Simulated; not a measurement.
# Optical response of a layer of SnSeO (model structure), part 2 of 2

Wanted: the polarisability per area and the absorbance of a SnSeO (model structure) sheet. The cell was made here by substitution or stacking, whether or not such a phase is known.

DFT, PBE, plane-wave PAW, default files, scalar-relativistic, independent-particle optical response without local fields.

So far: Set-up; Relaxation.

**3. Ground state and bands**

The self-consistent density comes first; it also tells whether there is a gap, which decides the occupations and the need for a Drude term.

This step: DFT, PBE, plane-wave PAW, default files, scalar-relativistic, ground state.

input.yaml reads:

```yaml
crystal:
  lattice:
    - [3.5472674053, 3.0e-09, 0.0]
    - [-1.7736337053, 3.0720236855, 0.0]
    - [0.0, 0.0, 29.2850772986]
  atoms:
    - { symbol: Sn, position: [0.3333333333, 0.6666666667, 0.3154385991] }
    - { symbol: Se, position: [0.0, 0.0, 0.3729704399] }
    - { symbol: O, position: [0.6666666667, 0.3333333333, 0.2843349438] }
  periodic: [true, true, false]
kpoints:
  mp_grid: { grid: [9, 9, 1] }
  band_path:
    path:
      - [0.0, 0.0, 0.0]
      - [0.5, 0.0, 0.0]
      - [0.33333333, 0.33333333, 0.0]
      - [0.0, 0.0, 0.0]
    npoints: 20
scf:
  occupations: { method: fermi_dirac, width: 0.05 }
  n_extra_bands: 7
hamiltonian:
  xc: pbe
  pseudopotentials: { kind: paw }
output:
  forces: true
  stress: true
  populations: true
  write_bands: true
```

Launch:

```sh
> dft run input.yaml --threads 4 --pin off --max-ram 8192MiB --backend cpu --events-out ev --progress --plain --runs-dir out
```

Numbers of over 12 decimals in the logs are rounded to 6 here.

What it wrote:

```text
[...]
Crystal: 3 atoms, lattice volume = 319.128 Å³
Basis set: ecut = 420 eV, 6163 PW (Γ), exchange–correlation on 48×48×400 points (8 copies of the dense FFT grid, shifted against one another)
Bands: 25, of which v1, the nominal top of the filled ones, is band 18 counted from 1 (17 counted from 0)
Symmetry: 6 space group operations
[...]
k-points: 12 of 81 (time reversal used)
[...]
SCF iter   1: F=—  HF=-12060.158995 eV  |F-HF|=—  |Δ(HF+E_count)|=         —  Δρ=3.60e-3  dr2=2.31e-1  ethr=1.77e-3  ⟨swp⟩=12.8  Hψ=2267  notcnv=0  defer=13
[...]
SCF iter   9: F=-12060.133880 eV  HF=-12060.133880 eV  |F-HF|=1.22e-8  |Δ(HF+E_count)|=   2.34e-8  Δρ=1.97e-6  dr2=1.30e-8  ethr=2.48e-10  ⟨swp⟩=9.4  Hψ=1335  notcnv=0
SCF 1 converged in 9 iterations: F = -12060.133880 eV  dr2 = 1.30e-8
[...]
NSCF: frozen V_eff on 61 k-points
SCF converged after 9 iterations
Free energy (F): -12060.133880 eV
[...]
Internal energy: -12060.130683 eV  (E = F + TS)
E sigma→0 (E₀):  -12060.132281 eV
Entropy (-TS):   -0.003197 eV (-1.066 meV/atom)
Fermi energy:    -5.381262 eV
[...]
--- Forces (eV/Å), atoms counted from 1 ---
  atom   1  Sn    -0.00000000     0.00000000    -0.01421771
  atom   2  Se     0.00000000    -0.00000000     0.00369417
  atom   3  O      0.00000000    -0.00000000     0.01060271
  max |Σ_I F_I| component: 7.92e-5 eV/Å
--- 2D stress c σ (N/m, compression-positive) ---
        0.000074       0.000000       0.000000
        0.000000       0.000074       0.000000
        0.000000       0.000000       0.000000
  P = ½ c Tr σ = 0.0001 N/m
--- Band table (eV; the first three rows and the last of 12) ---
  k-point 0: bands = [... 14 lower, -8.7825, -7.6693, -5.6261, -5.3969, -5.3969, -1.6649, -0.4815, -0.1322, ... 3 higher]
  k-point 1: bands = [... 14 lower, -8.8968, -7.5532, -6.3742, -5.5496, -5.1450, -1.2301, -0.5094, 0.0732, ... 3 higher]
  k-point 2: bands = [... 14 lower, -9.1786, -7.7768, -7.3889, -5.8699, -4.4089, -1.7694, -0.1252, 0.6550, ... 3 higher]
  k-point 11: bands = [... 14 lower, -9.8379, -9.5598, -7.4785, -6.9274, -3.6794, -0.5421, 0.1711, 0.6000, ... 3 higher]
  the weakly bound empty levels are not read free of the cell's end (no_gap_told)
--- Löwdin populations: 3 sites ---
  site symbol       q [e]
     0     Sn     12.8404
     1     Se     16.2663
     2      O      6.7471
  spilling = 0.004063 (of n_electrons = 36.000000)
```

The job ended after 6.7 s (4 threads of Intel Xeon Platinum 8488C (Sapphire Rapids), shared host; peak memory 0.77 GiB; 25 s of CPU time).

Read-outs, printed or worked out from the files:

- free energy: -12060.1339 eV
- Fermi energy: -5.381 eV
- electrons: 36
- symmetry operations: 6
- gap on the path: 0 eV

There are states at the Fermi level within the smearing, so the occupations stay smeared and the carriers get a Drude term. The cell is left with forces up to 0.01 eV/Å after its relaxation.

Electronic bands along the path, in eV, zero at the Fermi level; # counts the bands kept:

| point | #3 | #4 | #5 | #6 | #7 | #8 | #9 | #10 |
| --- | --- | --- | --- | --- | --- | --- | --- | --- |
| Γ | -3.40 | -2.29 | -0.24 | -0.02 | -0.02 | 3.72 | 4.90 | 5.25 |
| M | -4.32 | -3.08 | -1.78 | -0.96 | 0.62 | 3.98 | 5.39 | 6.18 |
| K | -4.46 | -4.18 | -2.10 | -1.55 | 1.70 | 4.84 | 5.55 | 5.98 |
| Γ | -3.40 | -2.29 | -0.24 | -0.02 | -0.02 | 3.72 | 4.90 | 5.25 |

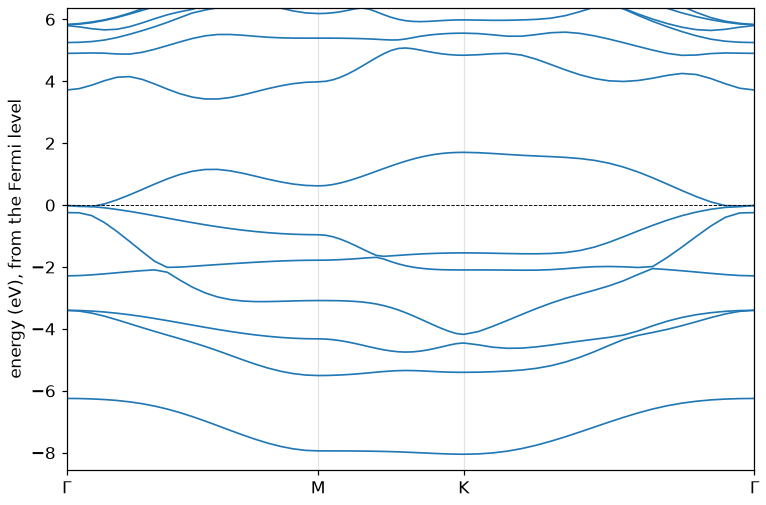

Electronic bands along the path.

**4. Spectrum**

The spectrum is a sum over vertical transitions between filled and empty bands at the fixed density, so many empty bands are needed.

This step: DFT, PBE, plane-wave PAW, default files, scalar-relativistic, independent-particle optical response without local fields.

input.yaml, the sections that differ from step 3:

```yaml
kpoints:
  mp_grid: { grid: [11, 11, 1] }
scf:
  occupations: { method: fermi_dirac, width: 0.05 }
output:
  optics:
    e_range: [0, 10]
    de: 0.05
    sigma: 0.1
    drude_damping: 0.03
    nscf_kmesh: { grid: [21, 21, 1] }
    bands: { spectra_wanted_up_to: 10 }
# crystal, hamiltonian: as in step 3
```

What it wrote:

```text
[...]
Crystal: 3 atoms, lattice volume = 319.128 Å³
Basis set: ecut = 420 eV, 6163 PW (Γ)
Bands: 22, of which v1, the nominal top of the filled ones, is band 18 counted from 1 (17 counted from 0)
Symmetry: 6 space group operations
[...]
k-points: 16 of 121 (time reversal used)
[...]
SCF iter   1: F=—  HF=-12060.160183 eV  |F-HF|=—  |Δ(HF+E_count)|=         —  Δρ=3.69e-3  dr2=2.45e-1  ethr=1.77e-3  ⟨swp⟩=13.4  Hψ=2671  notcnv=0
[...]
SCF iter  13: F=-12060.133501 eV  HF=-12060.133501 eV  |F-HF|=2.55e-11  |Δ(HF+E_count)|=  3.64e-12  Δρ=1.06e-8  dr2=4.27e-13  ethr=1.00e-12  ⟨swp⟩=2.4  Hψ=716  notcnv=0
SCF 1 converged in 13 iterations: F = -12060.133501 eV  dr2 = 4.27e-13
[...]
WARN: output.optics: on 3 of the rows wanted, those up to 10.000 eV, the energy-loss function is not bounded in the bands left out, and is left empty along some axis. In full: what the bands over the 50 summed would add to eps1, eps2 and the energy-loss function is held between a lower and an upper bound (8 Lanczos steps). eps1, eps2 and their loss function (loss_summed_bands) are given on every row as the summed ban [...]
SCF converged after 13 iterations
Free energy (F): -12060.133501 eV
[...]
Internal energy: -12060.129404 eV  (E = F + TS)
E sigma→0 (E₀):  -12060.131453 eV
Entropy (-TS):   -0.004097 eV (-1.366 meV/atom)
Fermi energy:    -5.389407 eV
[...]
--- Band table (eV; the first three rows and the last of 16) ---
  k-point 0: bands = [... 14 lower, -8.7816, -7.6689, -5.6265, -5.3988, -5.3988, -1.6656, -0.4854, -0.1327]
  k-point 1: bands = [... 14 lower, -8.8593, -7.5817, -6.1260, -5.5044, -5.2659, -1.2876, -0.4928, -0.0046]
  k-point 2: bands = [... 14 lower, -9.0641, -7.4750, -7.2772, -5.7504, -4.6572, -1.5159, -0.3175, 0.4132]
  k-point 15: bands = [... 14 lower, -9.9982, -9.3095, -7.4649, -6.9414, -3.7342, -0.4758, 0.1362, 0.5686]
  the weakly bound empty levels are not read free of the cell's end (no_gap_told)
```

The job ended after 57 s (4 threads; peak memory 2.3 GiB).

This step gave:

```
strongest absorbance peak                           : 4.339 eV
peak absorbance                                     : 17.47 %
bands summed                                        : 50
spectra valid up to                                 : 16.36 eV
program's estimate of the k-sum error in Im epsilon : 0.06 %
electrons in the f-sum                              : 13.22
```

The absorbance of the free sheet, E ∥ x or y has structure finer than the step of the table below, so its rows give means over 0.5 eV, whole bins alone (the curve runs from 0.3 to 10 eV). Peaks (eV: height): 3.10: 4.38, 4.35: 17.5, 5.15: 16.8, 6.40: 15.7, 7.05: 13.9, 8.05: 9.75, 8.75: 10.4.

Table of absorbance of the free sheet, E ∥ x or y by photon energy; means over each step:

| photon energy (eV) | absorbance of the free sheet, E ∥ x or y (%) |
| --- | --- |
| 1.0 | 0.479 |
| 1.5 | 1.13 |
| 2.0 | 1.65 |
| 2.5 | 2.37 |
| 3.0 | 3.74 |
| 3.5 | 2.46 |
| 4.0 | 8.98 |
| 4.5 | 14.4 |
| 5.0 | 14.9 |
| 5.5 | 11.2 |
| 6.0 | 11.9 |
| 6.5 | 13.5 |
| 7.0 | 11.0 |
| 7.5 | 8.31 |
| 8.0 | 8.16 |
| 8.5 | 8.34 |
| 9.0 | 7.59 |
| 9.5 | 7.05 |

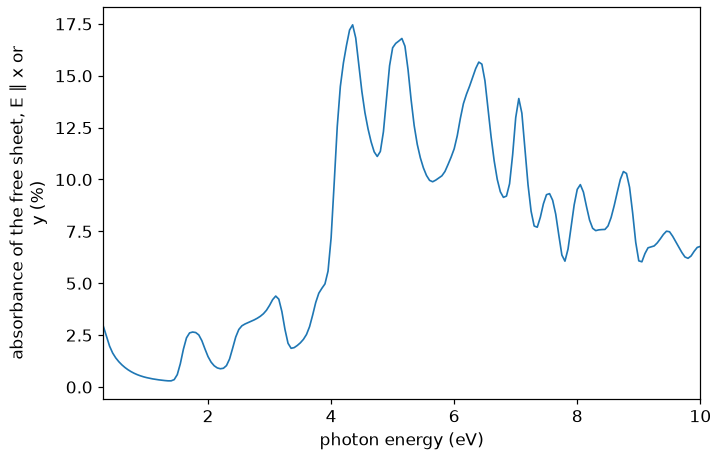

Absorbance of the free sheet, E ∥ x or y against photon energy.

The Im polarisability per area, E ∥ x or y has structure finer than the step of the table below, so its rows give means over 0.5 eV, whole bins alone (the curve runs from 0.3 to 10 eV). Peaks (eV: height): 1.70: 2.47, 3.10: 2.32, 4.35: 7.73, 5.05: 6.23, 6.40: 4.60, 7.05: 3.62.

The Im polarisability per area, E ∥ x or y by photon energy; means over each step:

| photon energy (eV) | Im polarisability per area, E ∥ x or y (Å) |
| --- | --- |
| 1.0 | 0.801 |
| 1.5 | 1.12 |
| 2.0 | 1.36 |
| 2.5 | 1.51 |
| 3.0 | 2.03 |
| 3.5 | 1.13 |
| 4.0 | 3.95 |
| 4.5 | 5.99 |
| 5.0 | 5.55 |
| 5.5 | 3.66 |
| 6.0 | 3.55 |
| 6.5 | 3.82 |
| 7.0 | 2.78 |
| 7.5 | 1.91 |
| 8.0 | 1.75 |
| 8.5 | 1.68 |
| 9.0 | 1.45 |
| 9.5 | 1.26 |

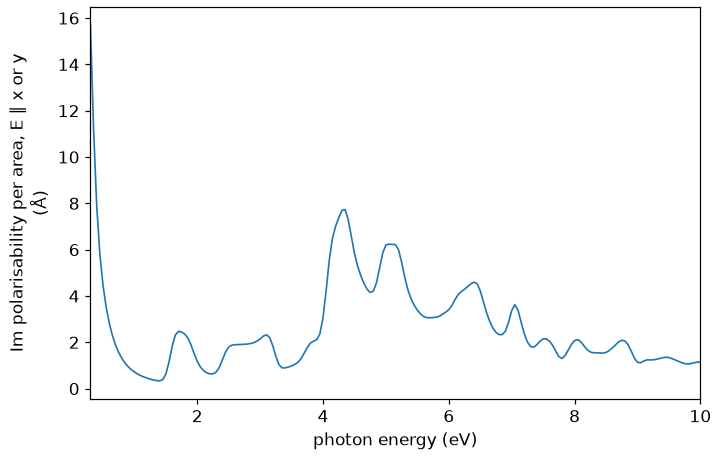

Im polarisability per area, E ∥ x or y, plotted against photon energy.

Re polarisability per area, E ∥ x or y against photon energy:

| photon energy (eV) | Re polarisability per area, E ∥ x or y (Å) |
| --- | --- |
| 1 | 1.52 |
| 2 | 2.13 |
| 3 | 3.23 |
| 4 | 6.87 |
| 5 | 1.42 |
| 6 | 0.394 |
| 7 | -0.685 |
| 8 | -0.781 |
| 9 | -1.36 |
| 10 | -0.804 |

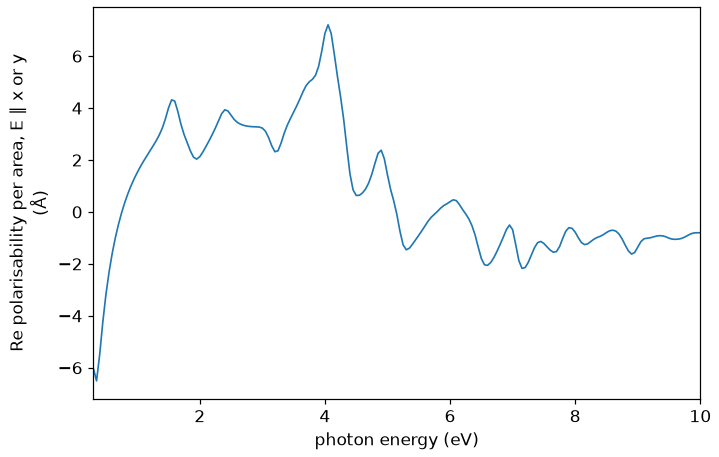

Re polarisability per area, E ∥ x or y, plotted against photon energy.

**5. Results**

```yaml
gap_on_the_path: 0 eV
strongest_absorbance_peak: 4.34 eV
peak_absorbance: 17.5 %
```

At this level (PBE, independent particles) the SnSeO sheet is metallic or nearly so and absorbs 0.9 % of green light at normal incidence. In the base run the highest peak of the absorbance, the carriers’ rise at the lowest energies apart, is 17.5 % of normally incident light, at 4.34 eV (E ∥ x, up to 10 eV). The carriers' damping of 0.03 eV is typed, not computed; it shapes the response at the lowest energies. Spin-orbit coupling is left out although heavy atoms are present. In the base run the cell is 29.3 Å high, and the in-plane polarisability is (ε − 1) times that height over 4π; a run in another cell uses its own height. Bands touch or overlap by little at this level, so the carriers are few and their weight hangs on smearing, mesh and functional. The Fermi-Dirac width of 0.05 eV acts as an electron temperature of 580 K in the carriers' term.

[Logs are printed without paths, hosts, clocks, repeated set-up lines and the standing remarks that a program may print on its own settings, such as how far it seeks lower states.]

[Hosts, paths, dates, database ids (printed as entryN), source tags and the programs' standing remarks are cut or masked in the printed files.]
